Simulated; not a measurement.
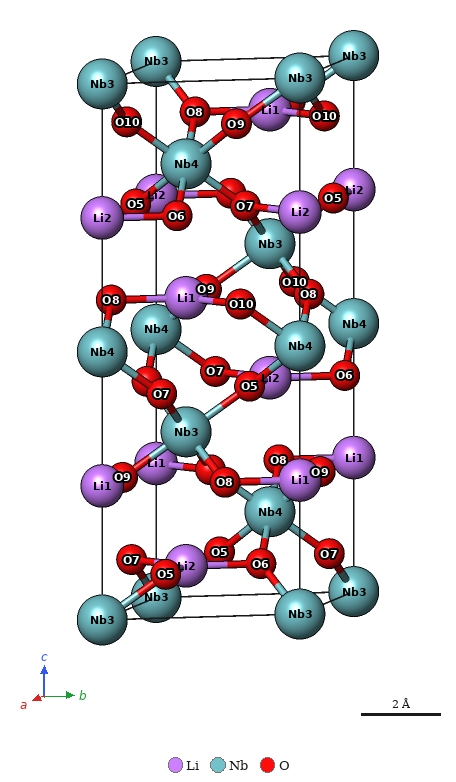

**Figure 1.** The structure as given in the input (ball-and-stick view of the cell 3 times as large as that of the calculation, set on its symmetry axes, seen slightly off an axis; atoms are numbered from 1 in the order of the input).

## Single-point calculation, with input and output: LiNbO$_{3}$ (charge −1)

The run: single-point calculation of LiNbO$_{3}$ (R-3c, 10 atoms in the cell, total charge −1). Method and program: DFT, r2SCAN, plane waves, PAW, Ueff = 2 eV on Nb d, no spin polarisation.

The structure derives from an entry of the Crystallography Open Database. Figures and captions count atoms from 1; the log counts them from 0 in places.

## Input
```yaml
crystal:
  lattice:
    - [2.5924544641, 1.4967542827, 4.5626303928]
    - [-2.5924544641, 1.4967542827, 4.5626303928]
    - [0.0, -2.9935085654, 4.5626303928]
  atoms:
    - { symbol: Li, position: [0.25, 0.25, 0.25] }
    - { symbol: Li, position: [0.75, 0.75, 0.75] }
    - { symbol: Nb, position: [0.0, 0.0, 0.0] }
    - { symbol: Nb, position: [0.5, 0.5, 0.5] }
    - { symbol: O, position: [0.1284375215, 0.3715624785, 0.75] }
    - { symbol: O, position: [0.75, 0.1284375215, 0.3715624785] }
    - { symbol: O, position: [0.3715624785, 0.75, 0.1284375215] }
    - { symbol: O, position: [0.25, 0.8715624785, 0.6284375215] }
    - { symbol: O, position: [0.8715624785, 0.6284375215, 0.25] }
    - { symbol: O, position: [0.6284375215, 0.25, 0.8715624785] }
basis:
  ecutwfc: 500
kpoints:
  mp_grid: { grid: [6, 6, 6] }
hamiltonian:
  xc: r2scan
  hubbard: { sites: [{ species: Nb, l: d, u_eff: 2.0 }], double_counting: fll }
scf:
  occupations: { method: gaussian, width: 0.02 }
output:
  forces: true
  eigenvalues: true
  stress: true
total_charge: -1
```

Run on 2 threads of Intel Xeon @ 2.50GHz (Skylake/Cascade Lake), 32 GiB of memory available, shared host.

Launched with:
```bash
dft run input.yaml --threads 2 --pin off --max-ram 5120MiB --backend cpu --events-out ev --progress --plain --runs-dir out
```

## What the program printed
```
Li: projections on atomic orbitals take those of the free atom 1s2 2s1, of charge +0.00 (hamiltonian.pseudopotentials.projection_atoms); the dataset's partial waves leave at most 8.9e-11 of an orbital's norm unspanned inside its sphere
Nb: projections on atomic orbitals take those of the free atom [Ar 3d10] 4s2 4p6 4d4 5s1, of charge +0.00 (hamiltonian.pseudopotentials.projection_atoms); the dataset's partial waves leave at most 4.9e-6 of an orbital's norm unspanned inside its sphere
O: projections on atomic orbitals take those of the free atom [He] 2s2 2p4, of charge +0.00 (hamiltonian.pseudopotentials.projection_atoms); the dataset's partial waves leave at most 1.9e-8 of an orbital's norm unspanned inside its sphere
Engine: dft, x86_64-unknown-linux-gnu
Pseudopotentials: kind: paw
Pseudopotential: Li, paw, valence charge 3, recommended cutoff 500 eV (meta_gga), Li.paw
Pseudopotential: Nb, paw, valence charge 13, recommended cutoff 500 eV (meta_gga), Nb.paw
Pseudopotential: O, paw, valence charge 6, recommended cutoff 500 eV (meta_gga), O.paw
Functional definition: r2SCAN
  parameter k0 = 0.174
  parameter k1 = 0.065
  parameter a1 = 4.9479
  exchange = r2scan_x(k0 = k0, k1 = k1, a1 = a1)
  correlation = r2scan_c
Crystal: 10 atoms, lattice volume = 106.225 Å³
Basis set: ecut = 500 eV, 2699 PW (Γ), exchange–correlation on 160×160×160 points (64 copies of the dense FFT grid, shifted against one another)
Bands: 45, of which v1, the nominal top of the filled ones, is band 35 counted from 1 (34 counted from 0)
Symmetry: 12 space group operations
Space group: R-3c (ITA 167), of the structure as read, at distance tolerance 4.7e-5 Å
k-points: 32 of 216
Non-local potential: Li, projectors of the file, l = 0: 3, l = 1: 2, l = 2: 1
Non-local potential: Nb, projectors of the file, l = 0: 3, l = 1: 2, l = 2: 2, l = 3: 1
Non-local potential: O, projectors of the file, l = 0: 2, l = 1: 2, l = 2: 1
PAW form: soft (Blöchl's): semilocal exchange-correlation on the pseudo side does not see the compensation charge
PAW frozen core: Nb, regenerated for the run's functional (the file was generated under x = pbe(κ = 0.804, μ = 0.2195149727645171), c = pbe(β = 0.06672455060314922))
PAW frozen core: O, regenerated for the run's functional (the file was generated under x = pbe(κ = 0.804, μ = 0.2195149727645171), c = pbe(β = 0.06672455060314922))
PAW one-centre angular grid: Li, 302 points (default); XC on 327 of its mesh's 2665 points in the sphere
PAW one-centre angular grid: Nb, 590 points (default); XC on 160 Gauss nodes
PAW one-centre angular grid: O, 302 points (default); XC on 160 Gauss nodes
Initial density: superposition of atomic densities (chi_scale 0.1, normalization cell, long waves of neutral atoms scaled as one to the charged cell's electrons under a Hubbard term (reshape's long-wave potential 0.00 eV rms, cloud 2.30 Å wide))
Initial wavefunctions: pseudopotential atomic-orbital guess
Functional: x = r2scan, c = r2scan; τ floored in thin density (d = 2e-4 eV/Å³)
SCF iter   1: F=—  HF=-12946.718793 eV  |F-HF|=—  |Δ(HF+E_count)|=         —  Δρ=7.90e-2  dr2=8.16e0  dr2_τ=1.25e0  ethr=3.10e-3  ⟨swp⟩=6.2  Hψ=5188  notcnv=0
preconditioner: auto → Kerker (q_TF=auto, 2.539 Å⁻¹)  [metal: Δε(μ)=0.013 eV  Ē_g=13.991 eV  σ=0.020 eV  W_gap=0.34  n_scr=26 (ndim 8)  ℏωp=25.2 eV  f_vac=0.000  D(μ)=6.90/eV (n_scr^D=64)]
SCF iter   2: F=—  HF=-12945.977523 eV  |F-HF|=—  |Δ(HF+E_count)|=   7.41e-1  Δρ=4.07e-2  dr2=1.31e0  dr2_τ=2.74e-1  ethr=3.10e-3  ⟨swp⟩=2.1  Hψ=2678  notcnv=0  defer=142
preconditioner: auto → Resta (q_TF=auto, 2.539 Å⁻¹)  ε∞=4.6  [insulator: Δε(μ)=0.024 eV  Ē_g=13.318 eV  σ=0.020 eV  W_gap=0.51  n_scr=26 (ndim 8)  ℏωp=25.2 eV  f_vac=0.000  D(μ)=6.30/eV (n_scr^D=58)  ε∞_Penn≈4.6]
SCF iter   3: F=—  HF=-12946.007619 eV  |F-HF|=—  |Δ(HF+E_count)|=   3.01e-2  Δρ=1.55e-2  dr2=1.65e-1  dr2_τ=1.94e-2  ethr=1.90e-3  ⟨swp⟩=2.0  Hψ=1996  notcnv=0  defer=142
SCF iter   4: F=—  HF=-12946.036326 eV  |F-HF|=—  |Δ(HF+E_count)|=   2.87e-2  Δρ=2.47e-3  dr2=4.70e-3  dr2_τ=9.36e-4  ethr=2.39e-4  ⟨swp⟩=2.3  Hψ=2253  notcnv=0  defer=142
SCF iter   5: F=—  HF=-12946.038167 eV  |F-HF|=—  |Δ(HF+E_count)|=   1.84e-3  Δρ=6.47e-4  dr2=5.03e-4  dr2_τ=4.57e-5  ethr=6.81e-6  ⟨swp⟩=2.2  Hψ=2632  notcnv=0  defer=142
SCF iter   6: F=—  HF=-12946.038170 eV  |F-HF|=—  |Δ(HF+E_count)|=   2.58e-6  Δρ=2.10e-4  dr2=6.29e-5  dr2_τ=8.56e-6  ethr=7.29e-7  ⟨swp⟩=2.0  Hψ=2085  notcnv=0  defer=142
SCF iter   7: F=—  HF=-12946.038160 eV  |F-HF|=—  |Δ(HF+E_count)|=   9.99e-6  Δρ=3.56e-5  dr2=1.80e-6  dr2_τ=5.21e-8  ethr=9.12e-8  ⟨swp⟩=2.5  Hψ=2287  notcnv=0  defer=142
SCF iter   8: F=-12946.038160 eV  HF=-12946.038160 eV  |F-HF|=1.35e-8  |Δ(HF+E_count)|=   6.94e-8  Δρ=5.22e-6  dr2=3.83e-8  dr2_τ=8.12e-10  ethr=1.45e-10  ⟨swp⟩=9.7  Hψ=7408  notcnv=0
SCF 1 converged in 8 iterations: F = -12946.038160 eV  dr2 = 3.83e-8
  greatest PAW one-centre occupation: 1.001 electrons in one spin orbital (limit 2), on the Nb atom at site 3 (counted from 0), in its partial waves of l = 0
SCF converged after 8 iterations
Free energy (F): -12946.038160 eV
Harris-Foulkes:  -12946.038160 eV  (|F-HF|=1.35e-8)
Internal energy: -12946.037060 eV  (E = F + TS)
E sigma→0 (E₀):  -12946.037610 eV
Entropy (-TS):   -0.001099 eV (-0.110 meV/atom)
Fermi energy:    11.323504 eV
--- Per-component energies (eV) ---
  E_band       = -554.108270
  E_kinetic    = 1915.583178
  E_local      = -4299.311427  (includes V_loc(G=0)·N_el)
  E_nonlocal   = 450.270659
  E_hartree    = 1465.227216
  E_xc         = -814.813855
  E_vxc        = -1157.222131  (∫ρ·V_xc dr)
  E_hubbard    = 4.362895  (on-site DFT+U / exact-exchange correction)
  E_vhub       = 2.270819  (the Hubbard potential's part of the band-sum identity)
  E_paw        = -7183.945227  (= ΣΔE_a)
  E_vpaw       = -469.401582  (= ΣTr[D̂ρ^β])
  E_aug_tail   = 0.006216  (compensation charges beyond the density's cutoff)
  E_vtau       = 73.239580  (kinetic-family band-sum trace: ∫τ·v_τ [+ j·A + Jᵃ·Aᵃ] dr)
  E_ewald      = -4482.840209
  E_core_change = -0.576507  (= ΣΔE_core)
  E_smearing   = -0.001099  (= −TS)
  E_closure    = -0.000000  (closes the sum)
  E_deformation_potential = -17.525067  (in the stress; not in F)
  Σ components = -12946.038160   (vs F -12946.038160, Δ=0.00e0)
--- Forces (eV/Å), atoms counted from 1 ---
  atom   1  Li    -0.00000000     0.00000000     0.00000000
  atom   2  Li     0.00000000     0.00000000     0.00000000
  atom   3  Nb     0.00000000     0.00000000     0.00000000
  atom   4  Nb     0.00000000    -0.00000000    -0.00000000
  atom   5  O     -0.31328959     0.00000000    -0.00000000
  atom   6  O      0.15664480    -0.27131675    -0.00000000
  atom   7  O      0.15664480     0.27131675     0.00000000
  atom   8  O     -0.15664480     0.27131675     0.00000000
  atom   9  O      0.31328959     0.00000000    -0.00000000
  atom  10  O     -0.15664480    -0.27131675    -0.00000000
  max |Σ_I F_I| component: 5.55e-17 eV/Å
--- Stress (GPa, compression-positive) ---
       -0.821280       0.000000       0.000000
        0.000000      -0.821280      -0.000000
        0.000000      -0.000000       0.921165
  P = ⅓ Tr σ = -0.2405 GPa (-2.405 kbar)
--- Band table (eV; the first three rows and the last of 32) ---
  k-point 0: bands = ["-48.3100", "-48.2919", "-37.3966", "-37.3947", "-23.9193", "-23.9193", "-23.8846", "-23.7074", "-23.7074", "-23.6457", "-10.8982", "-10.3013", "-10.3013", "-9.0509", "-9.0493", "-9.0493", "2.4114", "2.4114", "2.6017", "2.8013", "2.8013", "3.7910", "4.8720", "4.8720", "5.5032", "5.7140", "6.3970", "6.7010", "6.7010", "6.8908", "6.8908", "6.9633", "6.9633", "7.1483", "10.8765", "10.8765", "10.9475", "12.9174", "12.9174", "13.7896", "14.7400", "15.7622", "15.7622", "18.7648", "18.8207"]
  k-point 1: bands = ["-48.3088", "-48.2931", "-37.3965", "-37.3943", "-23.9065", "-23.9057", "-23.8691", "-23.7230", "-23.7222", "-23.6622", "-10.7847", "-10.2292", "-10.2251", "-9.1804", "-9.1432", "-9.1419", "2.6025", "2.6416", "2.7817", "2.9019", "2.9344", "3.7766", "4.7009", "4.8650", "5.2814", "5.6388", "6.1941", "6.3700", "6.5453", "6.7195", "6.7926", "6.8915", "7.0126", "7.1029", "11.0977", "11.1633", "11.2232", "12.9985", "13.0055", "13.5713", "15.1187", "15.6823", "15.8008", "18.5882", "18.6995"]
  k-point 2: bands = ["-48.3054", "-48.2964", "-37.3958", "-37.3939", "-23.8706", "-23.8680", "-23.8263", "-23.7646", "-23.7621", "-23.7069", "-10.4697", "-10.0349", "-10.0138", "-9.5251", "-9.3857", "-9.3826", "3.0808", "3.1004", "3.1992", "3.3362", "3.4285", "3.8388", "4.3001", "4.6205", "4.6785", "5.3067", "5.4201", "5.5195", "6.4206", "6.7242", "6.7635", "6.8114", "7.0244", "7.0338", "11.6676", "11.7039", "11.8612", "12.8746", "12.9136", "13.0720", "15.8948", "16.0094", "16.2026", "18.0975", "18.1797"]
  k-point 31: bands = ["-48.3009", "-48.3009", "-37.3950", "-37.3950", "-23.8150", "-23.8150", "-23.8150", "-23.8150", "-23.7702", "-23.7702", "-10.0305", "-10.0305", "-9.7078", "-9.7078", "-9.7078", "-9.7078", "3.5454", "3.5454", "3.5454", "3.5454", "3.9394", "3.9394", "4.3958", "4.3958", "4.3958", "4.3958", "4.8338", "4.8338", "6.5362", "6.5362", "6.8466", "6.8466", "6.8466", "6.8466", "12.2905", "12.2905", "12.6606", "12.6606", "12.6606", "12.6606", "16.8617", "16.8617", "16.9891", "16.9891", "16.9891"]
Occupation matrices written to [file]
```

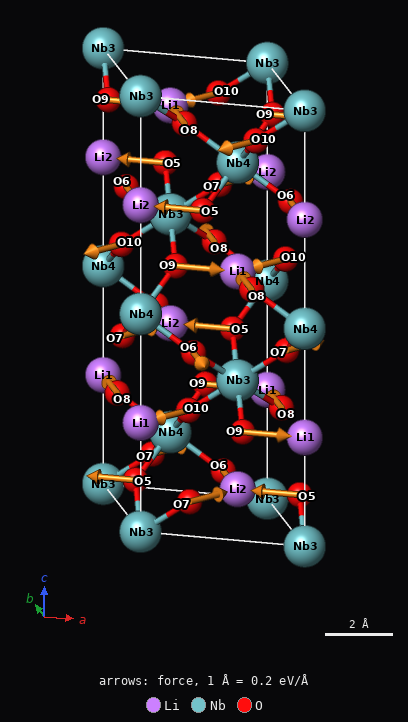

**Figure 2.** Forces on the atoms as orange arrows (ball-and-stick view of the cell 3 times as large as that of the calculation, set on its symmetry axes, seen slightly off an axis; atoms are numbered from 1 in the order of the input). The largest act on all 6 O atoms (0.31 eV/Å). The geometry is not a stationary point of this energy.

## Results in brief

```tsv
quantity	value
outcome	converged
space group (tolerance 0.01 Å)	R-3c (167)
electrons treated	69
free energy	−12946.0382 eV
Fermi energy	11.324 eV
gap on the k-point mesh	none (metallic)
pressure	−0.24 GPa
largest force (length of the vector)	0.313 eV/Å
wall time	13 s (CPU time 24 s)
peak memory	0.94 GiB
```

## Remarks

Settings chosen away from the usual ones: hamiltonian.hubbard set to {"sites": [{"species": "Nb", "l": "d", "u_eff": 2.0}], "double_counting": "fll"}; total_charge set to -1. The cell holds an odd number of electrons but the run has no spin polarisation, so it comes out as a metal.
